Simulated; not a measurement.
# Geometry relaxation of Ta₁₆Si (part 1 of 2)

System: Ta₁₆Si (slab, 17 atoms in the cell).
Method: DFT PBE, scalar-relativistic, plane waves, PAW, PAW set soft_1, no spin polarisation.

The structure derives from an entry of the Crystallography Open Database. The input holds or restrains some coordinates. Forces given for the steps count only the free coordinates. Figures and captions count atoms from 1; the log counts them from 0 in places.

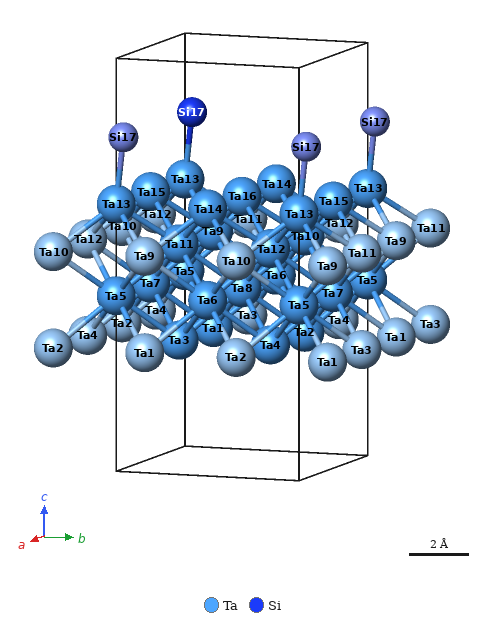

*The starting structure (ball-and-stick view of the cell of the calculation, with the vacuum cut short, seen slightly off an axis; neighbours outside the cell are drawn fainter; atoms are numbered from 1 in the order of the input). An atom can appear more than once, as a periodic image.*

Input
```yaml
crystal:
  lattice:
    - [6.6379342676, 0.0, 0.0]
    - [0.0, 6.6379342676, 0.0]
    - [0.0, 0.0, 20.299655959]
  atoms:
    - { symbol: Ta, position: [0.25, 0.25, 0.1970476745] }
    - { symbol: Ta, position: [0.25, 0.75, 0.1970476745] }
    - { symbol: Ta, position: [0.75, 0.25, 0.1970476745] }
    - { symbol: Ta, position: [0.75, 0.75, 0.1970476745] }
    - { symbol: Ta, position: [0.0, 0.0, 0.278797019] }
    - { symbol: Ta, position: [0.0, 0.5, 0.278797019] }
    - { symbol: Ta, position: [0.5, 0.0, 0.278797019] }
    - { symbol: Ta, position: [0.5, 0.5, 0.278797019] }
    - { symbol: Ta, position: [0.25, 0.25, 0.3599139068] }
    - { symbol: Ta, position: [0.25, 0.75, 0.3599139068] }
    - { symbol: Ta, position: [0.75, 0.25, 0.3599139068] }
    - { symbol: Ta, position: [0.75, 0.75, 0.3599139068] }
    - { symbol: Ta, position: [0.0, 0.0, 0.4334879358] }
    - { symbol: Ta, position: [0.0, 0.5, 0.4334879358] }
    - { symbol: Ta, position: [0.5, 0.0, 0.4334879358] }
    - { symbol: Ta, position: [0.5, 0.5, 0.4334879358] }
    - { symbol: Si, position: [0.0625, 0.0625, 0.5502483773] }
basis:
  ecutwfc: 420
kpoints:
  mp_grid: { grid: [4, 4, 1] }
hamiltonian:
  xc: pbe
  pseudopotentials: { kind: paw, paw: { folder: soft_1 } }
scf:
  occupations: { method: gaussian, width: 0.1 }
output:
  forces: true
  eigenvalues: true
relax:
  adjacent_minimum: "off"
  f_tol: 0.025
  max_steps: 16
  constraints:
    - { sites: [0, 1, 2, 3, 4, 5, 6, 7, 8, 9, 10, 11, 12, 13, 14, 15] }
    - { sites: [16], fix: xy }
efield:
  axis: 3
  dipole_correction: true
  ramp_width: 0.04
```

Run as:
```bash
dft run input.yaml --threads 4 --pin off --max-ram 12288MiB --backend cpu --events-out ev --progress --plain --runs-dir out
```

What the program printed
```
Engine: dft, aarch64-unknown-linux-gnu
Pseudopotentials: kind: paw
Pseudopotential: Ta, paw, valence charge 13, recommended cutoff 420 eV (normal), [file]
Pseudopotential: Si, paw, valence charge 4, recommended cutoff 420 eV (normal), [file]
Functional definition: PBE
  parameter kappa = 0.804
  parameter beta = 0.06672455060314922
  exchange = pbe_x(kappa = kappa, mu = beta*pi^2/3)
  correlation = pbe_c(beta = beta)
Crystal: 17 atoms, lattice volume = 894.447 Å³
Basis set: ecut = 420 eV, 17475 PW (Γ), exchange–correlation on 90×90×288 points (8 copies of the dense FFT grid, shifted against one another)
Bands: 128, of which v1, the nominal top of the filled ones, is band 106 counted from 1 (105 counted from 0)
Symmetry: 2 space group operations
Space group: Cm (ITA 8), of the structure as read, at distance tolerance 9.6e-5 Å
k-points: 7 of 16 (time reversal used)
Non-local potential: Ta, projectors of the file, l = 0: 3, l = 1: 2, l = 2: 2, l = 3: 1
Non-local potential: Si, projectors of the file, l = 0: 2, l = 1: 2, l = 2: 1
PAW form: soft (Blöchl's): semilocal exchange-correlation on the pseudo side does not see the compensation charge
PAW one-centre angular grid: Ta, 590 points (default); XC on 64 Gauss nodes
PAW one-centre angular grid: Si, 110 points (default); XC on 64 Gauss nodes
Initial density: superposition of atomic densities (neutral atoms: chi_scale 0, normalization atom)
Initial wavefunctions: pseudopotential atomic-orbital guess
Functional: x = pbe(κ = 0.804, μ = 0.2195149727645171), c = pbe(β = 0.06672455060314922)
SCF iter   1: F=—  HF=-159568.841734 eV  |F-HF|=—  |Δ(HF+E_count)|=         —  Δρ=4.66e-2  dr2=1.97e2  ethr=3.10e-3  p=-0.000 e·Å  D=-5.05e-7 V/Å  ΔV_dip=0.00 eV  dr2_dipole=9.75e-1  V_vac-E_F(+/−)=6.74/6.74 eV  ⟨swp⟩=10.1  Hψ=4588  notcnv=0
efield: sawtooth ramp at fractional position 0.8536 (placed from the atoms, in the widest stretch of the axis that holds none; the zero of the levels goes with the place), width 0.0400; the density the first Hamiltonian is built on has a dipole p = -0.000 e·Å; the dipole correction subtracts the counter field D = -5.05e-7 V/Å, which shifts the + side's vacuum level by +0.00 eV against the − side's; the planar-averaged density in the ramp window peaks in size at 2.4e-6 e/Å³
preconditioner: auto → LDOS  [metal: Δε(μ)=0.047 eV  Ē_g=4.221 eV  σ=0.100 eV  W_gap=0.26  n_scr=160 (ndim 8)  ℏωp=11.4 eV  f_vac=0.523  D(μ)=17.76/eV (n_scr^D=96)  β→1.0]
SCF iter   2: F=—  HF=-159579.580791 eV  |F-HF|=—  |Δ(HF+E_count)|=    1.07e1  Δρ=6.73e-2  dr2=8.96e2  ethr=3.10e-3  p=-1.469 e·Å  D=-2.97e-1 V/Å  ΔV_dip=6.03 eV  dr2_dipole=3.79e2  V_vac-E_F(+/−)=4.53/-1.51 eV  ⟨swp⟩=13.1  Hψ=5048  notcnv=0  defer=76  recentre
SCF iter   3: F=—  HF=-159555.145417 eV  |F-HF|=—  |Δ(HF+E_count)|=    2.44e1  Δρ=2.55e-2  dr2=5.97e1  ethr=3.10e-3  p=-0.079 e·Å  D=-1.60e-2 V/Å  ΔV_dip=0.32 eV  dr2_dipole=3.20e0  V_vac-E_F(+/−)=5.85/5.53 eV  ⟨swp⟩=9.7  Hψ=4629  notcnv=0  defer=62
SCF iter   4: F=—  HF=-159550.950250 eV  |F-HF|=—  |Δ(HF+E_count)|=    4.20e0  Δρ=5.18e-3  dr2=1.05e0  ethr=3.10e-3  p=0.329 e·Å  D=6.66e-2 V/Å  ΔV_dip=-1.35 eV  dr2_dipole=8.44e-1  V_vac-E_F(+/−)=4.88/6.21 eV  ⟨swp⟩=6.0  Hψ=1770  notcnv=0  defer=69
SCF iter   5: F=—  HF=-159550.808723 eV  |F-HF|=—  |Δ(HF+E_count)|=   1.42e-1  Δρ=2.45e-3  dr2=2.99e-1  ethr=4.94e-4  p=0.099 e·Å  D=2.01e-2 V/Å  ΔV_dip=-0.41 eV  dr2_dipole=1.60e-1  V_vac-E_F(+/−)=4.82/5.21 eV  ⟨swp⟩=3.0  Hψ=1320  notcnv=0  defer=68
SCF iter   6: F=—  HF=-159550.790799 eV  |F-HF|=—  |Δ(HF+E_count)|=   1.79e-2  Δρ=1.30e-3  dr2=4.81e-2  ethr=1.41e-4  p=-0.095 e·Å  D=-1.93e-2 V/Å  ΔV_dip=0.39 eV  dr2_dipole=4.80e-3  V_vac-E_F(+/−)=4.66/4.26 eV  ⟨swp⟩=2.7  Hψ=1198  notcnv=0  defer=68
SCF iter   7: F=—  HF=-159550.786960 eV  |F-HF|=—  |Δ(HF+E_count)|=   3.84e-3  Δρ=5.00e-4  dr2=1.36e-2  ethr=2.27e-5  p=-0.165 e·Å  D=-3.35e-2 V/Å  ΔV_dip=0.68 eV  dr2_dipole=3.94e-3  V_vac-E_F(+/−)=4.60/3.93 eV  ⟨swp⟩=3.0  Hψ=1399  notcnv=0  defer=68
SCF iter   8: F=—  HF=-159550.785884 eV  |F-HF|=—  |Δ(HF+E_count)|=   1.08e-3  Δρ=1.85e-4  dr2=4.03e-3  ethr=6.43e-6  p=-0.164 e·Å  D=-3.32e-2 V/Å  ΔV_dip=0.67 eV  dr2_dipole=1.66e-3  V_vac-E_F(+/−)=4.59/3.92 eV  ⟨swp⟩=2.1  Hψ=1211  notcnv=0  defer=68
SCF iter   9: F=—  HF=-159550.785851 eV  |F-HF|=—  |Δ(HF+E_count)|=   3.30e-5  Δρ=8.89e-5  dr2=4.68e-4  ethr=1.90e-6  p=-0.156 e·Å  D=-3.16e-2 V/Å  ΔV_dip=0.64 eV  dr2_dipole=1.57e-4  V_vac-E_F(+/−)=4.58/3.94 eV  ⟨swp⟩=2.4  Hψ=1134  notcnv=0  defer=67
SCF iter  10: F=—  HF=-159550.786216 eV  |F-HF|=—  |Δ(HF+E_count)|=   3.65e-4  Δρ=5.40e-5  dr2=1.75e-4  ethr=2.21e-7  p=-0.144 e·Å  D=-2.91e-2 V/Å  ΔV_dip=0.59 eV  dr2_dipole=4.02e-5  V_vac-E_F(+/−)=4.57/3.98 eV  ⟨swp⟩=3.3  Hψ=1240  notcnv=0  defer=67
SCF iter  11: F=—  HF=-159550.786218 eV  |F-HF|=—  |Δ(HF+E_count)|=   1.23e-6  Δρ=2.34e-5  dr2=2.17e-5  ethr=8.27e-8  p=-0.142 e·Å  D=-2.87e-2 V/Å  ΔV_dip=0.58 eV  dr2_dipole=3.91e-6  V_vac-E_F(+/−)=4.57/3.99 eV  ⟨swp⟩=2.0  Hψ=1073  notcnv=0  defer=67
SCF iter  12: F=-159550.786215 eV  HF=-159550.786218 eV  |F-HF|=2.52e-6  |Δ(HF+E_count)|=   2.04e-7  Δρ=7.66e-6  dr2=2.26e-6  ethr=7.37e-9  p=-0.141 e·Å  D=-2.86e-2 V/Å  ΔV_dip=0.58 eV  dr2_dipole=1.16e-6  V_vac-E_F(+/−)=4.57/3.99 eV  ⟨swp⟩=22.7  Hψ=5046  notcnv=0
WARN: efield: at this solve's end the planar-averaged density reaches 1.58e-5 e/Å³ inside the ramp window [0.8044, 0.9429] (bound 1e-5 e/Å³); the window's nearer edge stands 5.16 Å from this solve's nearest atom along the axis. Its work functions, free energy, forces, stress, dipole, levels and responses can be off, and this figure does not tell by how much. A short vacuum, a low `basis.ecutwfc` or `basis.ecutrho_ratio` and negative occupations (`scf.occupations.method`) can put density there. See the manual's quickstart, § The vacuum guard
SCF 1 converged in 12 iterations: F = -159550.786215 eV  dr2 = 2.26e-6
  greatest PAW one-centre occupation: 0.999 electrons in one spin orbital (limit 2), on the Ta atom at site 6 (counted from 0), in its partial waves of l = 0
relax step   1: F+E_penalty+E_count = -159550.78621534 eV  Δ(F+E_penalty+E_count) = +0.000e0 eV  max|allowed force component| = 1.777e-1 eV/Å  Δτ_max = 0.0000 Å  (12 SCF iters, dr2 threshold 1.56e-5 eV, accepted)
Initial density: handed on by an earlier stage of this run
Initial wavefunctions: those handed on with the density
iter 1 solved again at ethr=7.83e-6 eV; its pass at ethr=3.10e-3 eV (dr2=1.66e-2 eV) is discarded
SCF iter   1: F=—  HF=-159550.789286 eV  |F-HF|=—  |Δ(HF+E_count)|=         —  Δρ=5.41e-4  dr2=1.71e-2  ethr=7.83e-6  p=-0.141 e·Å  D=-2.86e-2 V/Å  ΔV_dip=0.58 eV  dr2_dipole=4.07e-3  V_vac-E_F(+/−)=4.57/3.99 eV  ⟨swp⟩=1.4  Hψ=2147  notcnv=0  defer=6
efield: sawtooth ramp at fractional position 0.8536 (handed on by an earlier solve), width 0.0400; the density the first Hamiltonian is built on has a dipole p = -0.141 e·Å; the dipole correction subtracts the counter field D = -2.86e-2 V/Å, which shifts the + side's vacuum level by +0.58 eV against the − side's; the planar-averaged density in the ramp window peaks in size at 1.6e-5 e/Å³
preconditioner: auto → LDOS  [metal: Δε(μ)=0.031 eV  Ē_g=3.293 eV  σ=0.100 eV  W_gap=0.17  n_scr=160 (ndim 8)  ℏωp=11.4 eV  f_vac=0.527  D(μ)=20.60/eV (n_scr^D=112)  β→1.0]
SCF iter   2: F=—  HF=-159550.788093 eV  |F-HF|=—  |Δ(HF+E_count)|=   1.19e-3  Δρ=2.06e-4  dr2=6.80e-4  ethr=7.83e-6  p=-0.141 e·Å  D=-2.84e-2 V/Å  ΔV_dip=0.58 eV  dr2_dipole=1.09e-5  V_vac-E_F(+/−)=4.57/3.99 eV  ⟨swp⟩=2.0  Hψ=1097  notcnv=0  defer=6
SCF iter   3: F=—  HF=-159550.788062 eV  |F-HF|=—  |Δ(HF+E_count)|=   3.04e-5  Δρ=1.18e-4  dr2=3.17e-4  ethr=3.21e-7  p=-0.140 e·Å  D=-2.83e-2 V/Å  ΔV_dip=0.57 eV  dr2_dipole=9.68e-6  V_vac-E_F(+/−)=4.56/3.99 eV  ⟨swp⟩=3.0  Hψ=1620  notcnv=0  defer=6
SCF iter   4: F=—  HF=-159550.788010 eV  |F-HF|=—  |Δ(HF+E_count)|=   5.20e-5  Δρ=4.30e-5  dr2=5.31e-5  ethr=1.50e-7  p=-0.139 e·Å  D=-2.81e-2 V/Å  ΔV_dip=0.57 eV  dr2_dipole=3.78e-7  V_vac-E_F(+/−)=4.56/3.99 eV  ⟨swp⟩=2.1  Hψ=1344  notcnv=0  defer=6
SCF iter   5: F=—  HF=-159550.788013 eV  |F-HF|=—  |Δ(HF+E_count)|=   2.79e-6  Δρ=1.34e-5  dr2=5.33e-6  ethr=2.50e-8  p=-0.138 e·Å  D=-2.80e-2 V/Å  ΔV_dip=0.57 eV  dr2_dipole=1.13e-6  V_vac-E_F(+/−)=4.56/3.99 eV  ⟨swp⟩=2.4  Hψ=1172  notcnv=0  defer=6
SCF iter   6: F=-159550.788014 eV  HF=-159550.788014 eV  |F-HF|=6.90e-7  |Δ(HF+E_count)|=   1.36e-6  Δρ=3.95e-6  dr2=6.94e-7  ethr=9.31e-10  p=-0.138 e·Å  D=-2.79e-2 V/Å  ΔV_dip=0.57 eV  dr2_dipole=2.20e-7  V_vac-E_F(+/−)=4.56/3.99 eV  ⟨swp⟩=12.4  Hψ=3660  notcnv=0
WARN: efield: at this solve's end the planar-averaged density reaches 1.58e-5 e/Å³ inside the ramp window [0.8044, 0.9429] (bound 1e-5 e/Å³); the window's nearer edge stands 5.16 Å from this solve's nearest atom along the axis. Its work functions, free energy, forces, stress, dipole, levels and responses can be off, and this figure does not tell by how much. A short vacuum, a low `basis.ecutwfc` or `basis.ecutrho_ratio` and negative occupations (`scf.occupations.method`) can put density there. See the manual's quickstart, § The vacuum guard
SCF 2 converged in 6 iterations: F = -159550.788014 eV  dr2 = 6.94e-7
relax step   2: F+E_penalty+E_count = -159550.78801371 eV  Δ(F+E_penalty+E_count) = -1.798e-3 eV  max|allowed force component| = 3.249e-2 eV/Å  Δτ_max = 0.0242 Å  (6 SCF iters, dr2 threshold 1.97e-6 eV, accepted)
SCF iter   1: F=—  HF=-159550.788200 eV  |F-HF|=—  |Δ(HF+E_count)|=         —  Δρ=8.02e-5  dr2=3.75e-4  ethr=1.75e-6  p=-0.138 e·Å  D=-2.79e-2 V/Å  ΔV_dip=0.57 eV  dr2_dipole=9.11e-5  V_vac-E_F(+/−)=4.55/3.99 eV  ⟨swp⟩=1.9  Hψ=1174  notcnv=0
efield: sawtooth ramp at fractional position 0.8536 (handed on by an earlier solve), width 0.0400; the density the first Hamiltonian is built on has a dipole p = -0.138 e·Å; the dipole correction subtracts the counter field D = -2.79e-2 V/Å, which shifts the + side's vacuum level by +0.57 eV against the − side's; the planar-averaged density in the ramp window peaks in size at 1.6e-5 e/Å³
preconditioner: auto → LDOS  [metal: Δε(μ)=0.035 eV  Ē_g=3.292 eV  σ=0.100 eV  W_gap=0.20  n_scr=160 (ndim 8)  ℏωp=11.4 eV  f_vac=0.527  D(μ)=20.97/eV (n_scr^D=120)  β→1.0]
SCF iter   2: F=—  HF=-159550.788180 eV  |F-HF|=—  |Δ(HF+E_count)|=   2.00e-5  Δρ=3.18e-5  dr2=1.84e-5  ethr=1.77e-7  p=-0.138 e·Å  D=-2.79e-2 V/Å  ΔV_dip=0.57 eV  dr2_dipole=4.06e-7  V_vac-E_F(+/−)=4.56/3.99 eV  ⟨swp⟩=2.0  Hψ=1317  notcnv=0
SCF iter   3: F=—  HF=-159550.788073 eV  |F-HF|=—  |Δ(HF+E_count)|=   1.07e-4  Δρ=1.87e-5  dr2=7.73e-6  ethr=8.66e-9  p=-0.138 e·Å  D=-2.80e-2 V/Å  ΔV_dip=0.57 eV  dr2_dipole=2.16e-7  V_vac-E_F(+/−)=4.56/3.99 eV  ⟨swp⟩=3.0  Hψ=1438  notcnv=0
SCF iter   4: F=—  HF=-159550.788073 eV  |F-HF|=—  |Δ(HF+E_count)|=   7.36e-7  Δρ=6.95e-6  dr2=1.38e-6  ethr=3.65e-9  p=-0.138 e·Å  D=-2.80e-2 V/Å  ΔV_dip=0.57 eV  dr2_dipole=7.73e-9  V_vac-E_F(+/−)=4.56/3.99 eV  ⟨swp⟩=2.1  Hψ=1350  notcnv=0
SCF iter   5: F=—  HF=-159550.788073 eV  |F-HF|=—  |Δ(HF+E_count)|=   2.10e-7  Δρ=2.19e-6  dr2=1.31e-7  ethr=6.50e-10  p=-0.138 e·Å  D=-2.80e-2 V/Å  ΔV_dip=0.57 eV  dr2_dipole=2.53e-8  V_vac-E_F(+/−)=4.56/3.99 eV  ⟨swp⟩=2.4  Hψ=1176  notcnv=0
SCF iter   6: F=-159550.788073 eV  HF=-159550.788073 eV  |F-HF|=1.68e-8  |Δ(HF+E_count)|=   4.06e-8  Δρ=6.86e-7  dr2=1.93e-8  ethr=4.72e-11  p=-0.138 e·Å  D=-2.80e-2 V/Å  ΔV_dip=0.57 eV  dr2_dipole=5.23e-9  V_vac-E_F(+/−)=4.56/3.99 eV  ⟨swp⟩=9.4  Hψ=3261  notcnv=0
WARN: efield: at this solve's end the planar-averaged density reaches 1.58e-5 e/Å³ inside the ramp window [0.8044, 0.9429] (bound 1e-5 e/Å³); the window's nearer edge stands 5.16 Å from this solve's nearest atom along the axis. Its work functions, free energy, forces, stress, dipole, levels and responses can be off, and this figure does not tell by how much. A short vacuum, a low `basis.ecutwfc` or `basis.ecutrho_ratio` and negative occupations (`scf.occupations.method`) can put density there. See the manual's quickstart, § The vacuum guard
SCF 3 converged in 6 iterations: F = -159550.788073 eV  dr2 = 1.93e-8
relax step   3: F+E_penalty+E_count = -159550.78807297 eV  Δ(F+E_penalty+E_count) = -5.926e-5 eV  max|allowed force component| = 3.667e-4 eV/Å  Δτ_max = 0.0036 Å  (6 SCF iters, accepted)
```

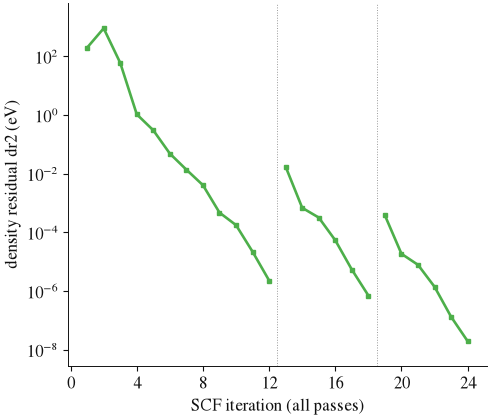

*Convergence of the self-consistent field: density residual dr2 against the SCF iteration. The dotted lines part the SCF passes of the relaxation: geometry steps, rejected trials and re-solves on a re-selected basis.*

The passes take 12, 6 and 6 iterations.

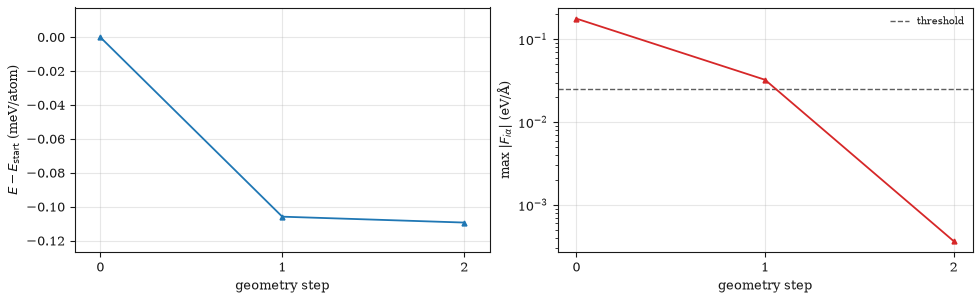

*Progress of the restrained relaxation, step by step (the first geometry is step 0 here and step 1 in the log).*

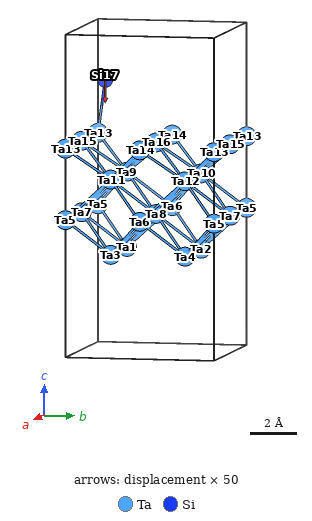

*The starting structure with the displacements as red arrows, magnified 50 times (ball-and-stick view of the cell of the calculation, with the vacuum cut short, seen slightly off an axis).*

After 2 geometry steps the energy has fallen by 0.1 meV per atom. The largest force component goes from 0.18 to 0.00037 eV/Å. The atom that moves furthest is Si17 (0.021 Å). Ta stays in place. The cell stays as it was. Among the contacts that change: Ta13–Si17 2.442 → 2.422 Å. (Atoms are counted from 1 in the order of the input.)

```
SCF converged after 6 iterations
Free energy (F): -159550.788073 eV
Harris-Foulkes:  -159550.788073 eV  (|F-HF|=1.68e-8)
Internal energy: -159550.683441 eV  (E = F + TS)
E sigma→0 (E₀):  -159550.735757 eV
Entropy (-TS):   -0.104632 eV (-6.155 meV/atom)
Fermi energy:    3.636997 eV
Dipole field:    D = -0.028047 V/Å  (p = -0.138639 e·Å, saw-weighted, corrected)
Work function:   Φ+ = 4.5571 eV   Φ− = 3.9876 eV
Levels:          The Fermi level and band energies are counted from a zero that moves with the ramp; work functions are not
Vacuum region:   at the solve's end the planar-averaged density reaches 1.58e-5 e/Å³ inside the ramp window [0.8044, 0.9429] (bound 1e-5 e/Å³)
--- Per-component energies (eV) ---
  E_band       = -4881.011790
  E_kinetic    = 6291.462592
  E_local      = -150588.064538  (includes V_loc(G=0)·N_el)
  E_nonlocal   = -153.499305
  E_hartree    = 72485.816625
  E_xc         = -5169.699434
  E_vxc        = -3749.761284  (∫ρ·V_xc dr)
  E_paw        = -133382.336121  (= ΣΔE_a)
  E_vpaw       = -1646.555408  (= ΣTr[D̂ρ^β])
  E_aug_tail   = 0.001533  (compensation charges beyond the density's cutoff)
  E_efield     = 0.001944  (sawtooth field / dipole correction)
  E_vefield    = -6.267890  (∫n·V_field dr)
  E_ewald      = 50965.633264
  E_smearing   = -0.104632  (= −TS)
  E_closure    = 0.000000  (closes the sum)
  Σ components = -159550.788073   (vs F -159550.788073, Δ=0.00e0)
```

A run of the PBE relaxation behind this (17 atoms in its input) took 33 s on 4 threads of Intel Xeon 6975P-C (Granite Rapids), with a peak memory of 2.5 GiB. The host was shared, so the time is rough. The program was a development build.
